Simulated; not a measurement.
# Structure of SrPtAs

SrPtAs in the hexagonal space group P6₃/mmc, a = 4.240 Å and c = 8.904 Å. This is the relaxed structure, by PBEsol.

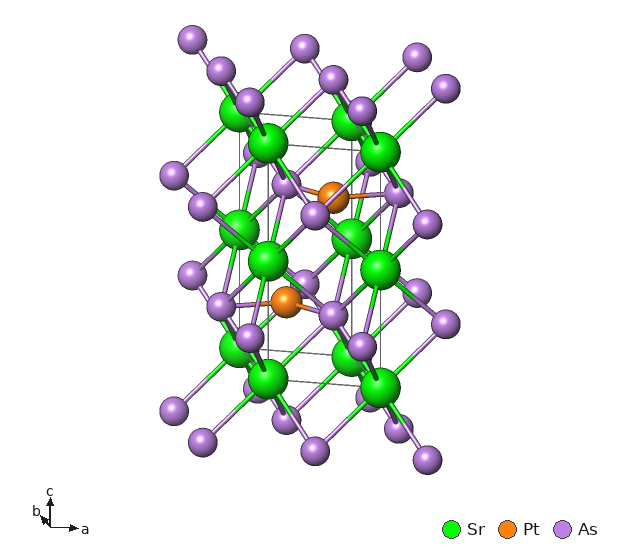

The frame is the conventional cell. Atoms beyond the cell are drawn where they complete the neighbours of those inside.

**How many As atoms surround each Sr, and how far away?** Six As, 3.31 Å away.

**How many As atoms surround each Pt, and how are they arranged?** Three As, in a flat triangle, 2.45 Å away.

Run time: 12 s on 8 threads of Arm Neoverse V2, shared host (cell relaxation, PBEsol, SrAsPt, 6 atoms, k-mesh 9×9×4, cutoff 420 eV).
